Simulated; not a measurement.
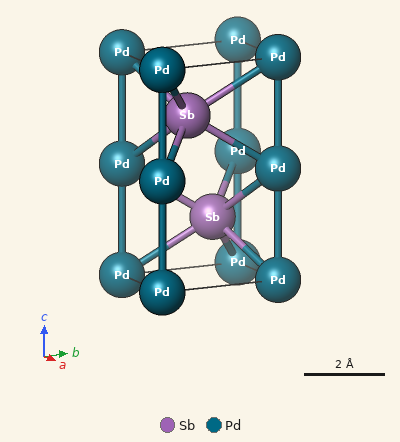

Fig. 1: The structure (ball-and-stick view of the cell of the calculation, seen slightly off an axis). An atom can appear more than once, as a periodic image.

# Single-point calculation of SbPd

SbPd (P6₃/mmc, 4 atoms in the cell), computed with DFT, revPBE, plane waves, PAW, no spin polarisation.

The structure derives from an entry of the Crystallography Open Database.

**Input**
```yaml
crystal:
  lattice:
    - [4.059521756672, -2.879313956718e-11, 6.061924091845e-35]
    - [-2.029760878311, 3.515648968508, -3.030962045885e-35]
    - [8.313924446377e-35, 0.0, 5.610847962655]
  atoms:
    - { symbol: Sb, position: [0.3333333333333, 0.6666666666667, 0.25] }
    - { symbol: Sb, position: [0.6666666666667, 0.3333333333333, 0.75] }
    - { symbol: Pd, position: [-1.677790815017e-34, -1.46277497435e-34, 5.147557589468e-85] }
    - { symbol: Pd, position: [-1.689174277852e-34, -1.485541900021e-34, 0.5] }
  symmetry: { detect: false }
basis:
  ecutwfc: 420
  ecutrho_ratio: 4
kpoints:
  mp_grid: { grid: [6, 6, 4] }
hamiltonian:
  xc: revpbe
scf:
  occupations: { method: gaussian, width: 0.05 }
output:
  forces: true
  stress: true
  write_density: true
  write_potential: true
  elf: true
  volumetric_format: npy
```

Machine: 4 threads of Arm Neoverse V1, 24 GiB of memory available, shared host.

Command:
```bash
dft run input.yaml --threads 4 --pin off --max-ram 8192MiB --backend cpu --events-out ev --progress --plain --runs-dir out
```

**Log**
```
Engine: dft, aarch64-unknown-linux-gnu
Pseudopotentials: kind: paw
Pseudopotential: Sb, paw, valence charge 15, recommended cutoff 420 eV (normal), Sb.paw
Pseudopotential: Pd, paw, valence charge 18, recommended cutoff 420 eV (normal), Pd.paw
Functional definition: revPBE
  parameter kappa = 1.245
  parameter beta = 0.06672455060314922
  exchange = pbe_x(kappa = kappa, mu = beta*pi^2/3)
  correlation = pbe_c(beta = beta)
Crystal: 4 atoms, lattice volume = 80.077 Å³
Basis set: ecut = 420 eV, 1555 PW (Γ), exchange–correlation on 60×60×80 points (8 copies of the dense FFT grid, shifted against one another)
Bands: 40, of which v1, the nominal top of the filled ones, is band 33 counted from 1 (32 counted from 0)
Symmetry: 1 space group operations
k-points: 76 of 144 (time reversal used)
Non-local potential: Sb, projectors of the file, l = 0: 2, l = 1: 2, l = 2: 2, l = 3: 2
Non-local potential: Pd, projectors of the file, l = 0: 2, l = 1: 2, l = 2: 2, l = 3: 1
PAW form: soft (Blöchl's): semilocal exchange-correlation on the pseudo side does not see the compensation charge
PAW frozen core: Sb, regenerated for the run's functional, and the local potential with it (the file was generated under x = pbe(κ = 0.804, μ = 0.2195149727645171), c = pbe(β = 0.06672455060314922))
PAW frozen core: Pd, regenerated for the run's functional, and the local potential with it (the file was generated under x = pbe(κ = 0.804, μ = 0.2195149727645171), c = pbe(β = 0.06672455060314922))
PAW one-centre angular grid: Sb, 590 points (default); XC on 64 Gauss nodes
PAW one-centre angular grid: Pd, 590 points (default); XC on 64 Gauss nodes
Initial density: superposition of atomic densities (neutral atoms: chi_scale 0, normalization atom), corrected by the library's trained network
Initial wavefunctions: pseudopotential atomic-orbital guess
Functional: x = revpbe(κ = 1.245, μ = 0.2195149727645171), c = pbe(β = 0.06672455060314922)
SCF iter   1: F=—  HF=-26939.569582 eV  |F-HF|=—  |Δ(HF+E_count)|=         —  Δρ=4.00e-3  dr2=7.38e-3  ethr=1.77e-3  ⟨swp⟩=6.8  Hψ=12495  notcnv=0  defer=6
preconditioner: auto → LDOS  [insulator: Δε(μ)=0.165 eV  Ē_g=18.657 eV  σ=0.050 eV  W_gap=0.50  n_scr=22 (ndim 8)  ℏωp=29.3 eV  f_vac=0.011  D(μ)=2.49/eV (n_scr^D=22)  ε∞_Penn≈3.5  β→1.0]
SCF iter   2: F=—  HF=-26939.570403 eV  |F-HF|=—  |Δ(HF+E_count)|=   8.22e-4  Δρ=1.74e-3  dr2=1.99e-3  ethr=1.12e-5  ⟨swp⟩=2.0  Hψ=5869  notcnv=0  defer=142
SCF iter   3: F=—  HF=-26939.569615 eV  |F-HF|=—  |Δ(HF+E_count)|=   7.88e-4  Δρ=5.25e-4  dr2=2.05e-4  ethr=3.02e-6  ⟨swp⟩=2.0  Hψ=5233  notcnv=0  defer=142
SCF iter   4: F=—  HF=-26939.569583 eV  |F-HF|=—  |Δ(HF+E_count)|=   3.21e-5  Δρ=9.43e-5  dr2=4.36e-6  ethr=3.10e-7  ⟨swp⟩=2.0  Hψ=3680  notcnv=0  defer=142
SCF iter   5: F=—  HF=-26939.569613 eV  |F-HF|=—  |Δ(HF+E_count)|=   3.00e-5  Δρ=2.41e-5  dr2=4.99e-7  ethr=6.61e-9  ⟨swp⟩=2.1  Hψ=4878  notcnv=0  defer=142
SCF iter   6: F=-26939.569613 eV  HF=-26939.569613 eV  |F-HF|=2.28e-9  |Δ(HF+E_count)|=   8.85e-8  Δρ=3.20e-6  dr2=5.14e-9  ethr=1.52e-10  ⟨swp⟩=13.1  Hψ=20886  notcnv=0
SCF 1 converged in 6 iterations: F = -26939.569613 eV  dr2 = 5.14e-9
  greatest PAW one-centre occupation: 1.000 electrons in one spin orbital (limit 2), on the Pd atom at site 2 (counted from 0), in its partial waves of l = 0
```

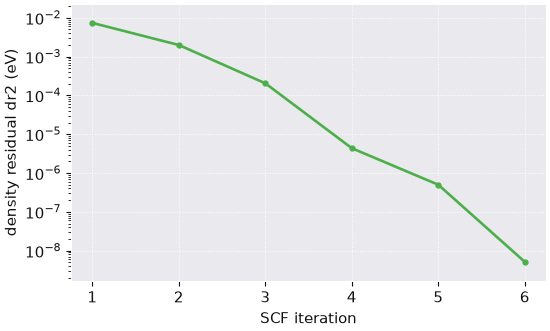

Fig. 2: Convergence of the self-consistent field: density residual dr2 against the SCF iteration. The residual falls at every step.

```
SCF converged after 6 iterations
Free energy (F): -26939.569613 eV
Harris-Foulkes:  -26939.569613 eV  (|F-HF|=2.28e-9)
Internal energy: -26939.566813 eV  (E = F + TS)
E sigma→0 (E₀):  -26939.568213 eV
Entropy (-TS):   -0.002800 eV (-0.700 meV/atom)
Fermi energy:    15.581986 eV
--- Per-component energies (eV) ---
  E_band       = -636.701676
  E_kinetic    = 1447.939457
  E_local      = -7268.705689  (includes V_loc(G=0)·N_el)
  E_nonlocal   = 1159.092098
  E_hartree    = 3149.147010
  E_xc         = -617.585890
  E_vxc        = -619.514681  (∫ρ·V_xc dr)
  E_paw        = -16678.826367  (= ΣΔE_a)
  E_vpaw       = -1653.804155  (= ΣTr[D̂ρ^β])
  E_aug_tail   = 0.000392  (compensation charges beyond the density's cutoff)
  E_ewald      = -8130.457677
  E_core_change = -0.170147  (= ΣΔE_core)
  E_smearing   = -0.002800  (= −TS)
  E_closure    = -0.000000  (closes the sum)
  Σ components = -26939.569613   (vs F -26939.569613, Δ=0.00e0)
--- Forces (eV/Å), atoms counted from 1 ---
  atom   1  Sb    -0.00000017    -0.00000031    -0.00000017
  atom   2  Sb     0.00000016     0.00000036     0.00000017
  atom   3  Pd    -0.00000007    -0.00000001     0.00000125
  atom   4  Pd    -0.00000006     0.00000003    -0.00000119
  max |Σ_I F_I| component: 1.46e-7 eV/Å
--- Stress (GPa, compression-positive) ---
        8.297798       0.000000      -0.000000
        0.000000       8.297797      -0.000000
       -0.000000      -0.000000       8.251887
  P = ⅓ Tr σ = 8.2825 GPa (82.825 kbar)
--- Band table (eV; the first three rows and the last of 76) ---
  k-point 0: bands = ["-69.3875", "-69.3732", "-35.2117", "-35.1537", "-35.1537", "-35.1360", "-35.1360", "-35.0303", "-13.7576", "-13.7576", "-13.7378", "-13.7378", "-13.7364", "-13.7341", "-13.7327", "-13.7327", "-13.7242", "-13.7242", "3.4295", "6.8022", "9.3632", "10.2986", "10.2986", "10.7786", "11.6415", "11.6415", "12.1325", "12.1325", "13.1440", "13.1440", "15.4022", "16.2278", "16.2278", "18.2634", "18.8180", "18.8221", "18.8221", "21.3211", "21.6256", "21.6256"]
  k-point 1: bands = ["-69.3854", "-69.3753", "-35.1854", "-35.1511", "-35.1511", "-35.1386", "-35.1386", "-35.0571", "-13.7539", "-13.7539", "-13.7394", "-13.7394", "-13.7360", "-13.7343", "-13.7322", "-13.7322", "-13.7268", "-13.7268", "3.7208", "5.8359", "10.4840", "10.5131", "10.5131", "11.0460", "11.7962", "11.7962", "11.8056", "11.8056", "12.7728", "12.7728", "14.9292", "16.8663", "16.8663", "16.9159", "18.6308", "18.6308", "19.4838", "21.7036", "21.7036", "22.0337"]
  k-point 2: bands = ["-69.3804", "-69.3804", "-35.1448", "-35.1448", "-35.1448", "-35.1448", "-35.1215", "-35.1215", "-13.7456", "-13.7456", "-13.7456", "-13.7456", "-13.7351", "-13.7351", "-13.7306", "-13.7306", "-13.7306", "-13.7306", "4.5650", "4.5650", "11.0977", "11.0977", "11.0977", "11.0977", "11.4240", "11.4240", "12.2131", "12.2131", "12.2131", "12.2131", "15.0885", "15.0885", "17.9468", "17.9468", "17.9468", "17.9468", "21.0257", "21.0257", "22.1670", "22.1670"]
  k-point 75: bands = ["-69.3803", "-69.3803", "-35.1474", "-35.1474", "-35.1455", "-35.1455", "-35.1212", "-35.1212", "-13.7499", "-13.7499", "-13.7438", "-13.7438", "-13.7365", "-13.7365", "-13.7228", "-13.7228", "-13.7221", "-13.7221", "5.7599", "5.7599", "9.6832", "9.6832", "11.1602", "11.1602", "11.6318", "11.6318", "12.4265", "12.4265", "12.5076", "12.5076", "12.8438", "12.8438", "16.0670", "16.0670", "17.4964", "17.4964", "20.1282", "20.1282", "22.7178", "22.7178"]
```

**File rho_z.tsv**
```
# z_ang	rho[e/angstrom^3]
# format = dft-planar-average/11
# lattice	4.059521757	-0.000000000	0.000000000
# lattice	-2.029760878	3.515648969	-0.000000000
# lattice	0.000000000	0.000000000	5.610847963
# sites	4
# site	51	0.000000000	2.343765979	1.402711991
# site	51	2.029760878	1.171882989	4.208135972
# site	46	-0.000000000	-0.000000000	-0.000000000
# site	46	-0.000000000	-0.000000000	2.805423981
0.000000	1.270182e0
0.140271	1.212916e0
0.280542	1.053628e0
0.420814	8.314436e-1
0.561085	6.139289e-1
0.701356	4.784492e-1
0.841627	4.704396e-1
0.981898	5.891417e-1
1.122170	7.983412e-1
1.262441	1.009073e0
1.402712	1.099188e0
1.542983	1.009073e0
1.683254	7.983412e-1
1.823526	5.891417e-1
1.963797	4.704396e-1
2.104068	4.784492e-1
2.244339	6.139289e-1
2.384610	8.314436e-1
2.524882	1.053628e0
2.665153	1.212916e0
2.805424	1.270182e0
2.945695	1.212916e0
3.085966	1.053628e0
3.226238	8.314436e-1
3.366509	6.139289e-1
3.506780	4.784492e-1
3.647051	4.704396e-1
3.787322	5.891417e-1
3.927594	7.983412e-1
4.067865	1.009073e0
4.208136	1.099188e0
4.348407	1.009073e0
4.488678	7.983412e-1
4.628950	5.891417e-1
4.769221	4.704396e-1
4.909492	4.784492e-1
5.049763	6.139289e-1
5.190034	8.314436e-1
5.330306	1.053628e0
5.470577	1.212916e0
```

**File v_z.tsv**
```
# z_ang	v_es[eV]	v_tot[eV]
# format = dft-planar-average/11
# xc	revpbe
# density_cutoff_ev	1680
# datasets	Sb=:simpson_from_first_knot:soft:shift=452376	Pd=:simpson_from_first_knot:soft:shift=296201
# lattice	4.059521757	-0.000000000	0.000000000
# lattice	-2.029760878	3.515648969	-0.000000000
# lattice	0.000000000	0.000000000	5.610847963
# sites	4
# site	51	0.000000000	2.343765979	1.402711991
# site	51	2.029760878	1.171882989	4.208135972
# site	46	-0.000000000	-0.000000000	-0.000000000
# site	46	-0.000000000	-0.000000000	2.805423981
0.000000	7.032542e0	-4.868460e0
0.140271	7.273946e0	-4.576363e0
0.280542	7.845953e0	-3.865419e0
0.420814	8.423014e0	-3.093144e0
0.561085	8.861882e0	-2.429472e0
0.701356	9.244276e0	-1.836685e0
0.841627	9.570050e0	-1.387077e0
0.981898	9.668654e0	-1.282415e0
1.122170	9.575198e0	-1.476628e0
1.262441	9.489458e0	-1.711617e0
1.402712	9.458000e0	-1.816783e0
1.542983	9.489458e0	-1.711617e0
1.683254	9.575198e0	-1.476628e0
1.823526	9.668654e0	-1.282414e0
1.963797	9.570051e0	-1.387077e0
2.104068	9.244277e0	-1.836684e0
2.244339	8.861882e0	-2.429471e0
2.384610	8.423015e0	-3.093144e0
2.524882	7.845954e0	-3.865418e0
2.665153	7.273946e0	-4.576363e0
2.805424	7.032542e0	-4.868459e0
2.945695	7.273946e0	-4.576363e0
3.085966	7.845953e0	-3.865419e0
3.226238	8.423014e0	-3.093145e0
3.366509	8.861881e0	-2.429472e0
3.506780	9.244275e0	-1.836686e0
3.647051	9.570049e0	-1.387078e0
3.787322	9.668652e0	-1.282416e0
3.927594	9.575197e0	-1.476629e0
4.067865	9.489457e0	-1.711618e0
4.208136	9.457999e0	-1.816785e0
4.348407	9.489456e0	-1.711619e0
4.488678	9.575196e0	-1.476630e0
4.628950	9.668652e0	-1.282416e0
4.769221	9.570049e0	-1.387079e0
4.909492	9.244275e0	-1.836686e0
5.049763	8.861880e0	-2.429473e0
5.190034	8.423013e0	-3.093145e0
5.330306	7.845953e0	-3.865420e0
5.470577	7.273945e0	-4.576364e0
```

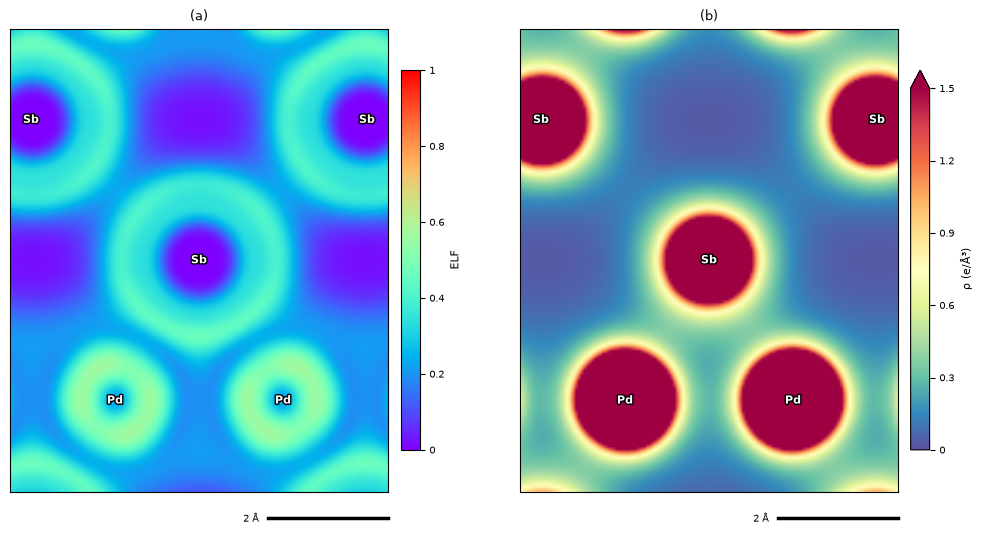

Fig. 3: (a) electron localisation function; (b) valence pseudo-density on the (110) plane of the conventional cell. Sb–Pd (2.73 Å): the density is about 0.37 e/Å³ at the midpoint; the ELF is about 0.40 at the midpoint, as expected for metallic bonding. Pd–Pd (2.81 Å): ρ is about 0.28 e/Å³ halfway; the ELF is about 0.20 at the midpoint; no localised pair between them. Away from the nuclei the density in this plane falls to 0.03 e/Å³ at its lowest. The strong features right at Pd lie inside the PAW spheres (semicore, d or f shells) and say nothing about bonding. Core electrons are frozen (PAW), so the fields are smoothed inside the atomic spheres.

**Results in brief**

- outcome: converged
- space group (tolerance 0.01 Å): P6₃/mmc (194)
- electrons treated: 66
- free energy: −26939.5696 eV
- Fermi energy: 15.582 eV
- pressure: 8.28 GPa
- largest force (length of the vector): under 0.001 eV/Å
- wall time: 7.4 s (CPU time 28 s)
- peak memory: 0.48 GiB

Settings chosen away from the usual ones: hamiltonian.xc = "revpbe", crystal.symmetry = {"detect": false}. The cell is under a pressure of 8.3 GPa at this level, so it is not at its equilibrium volume.
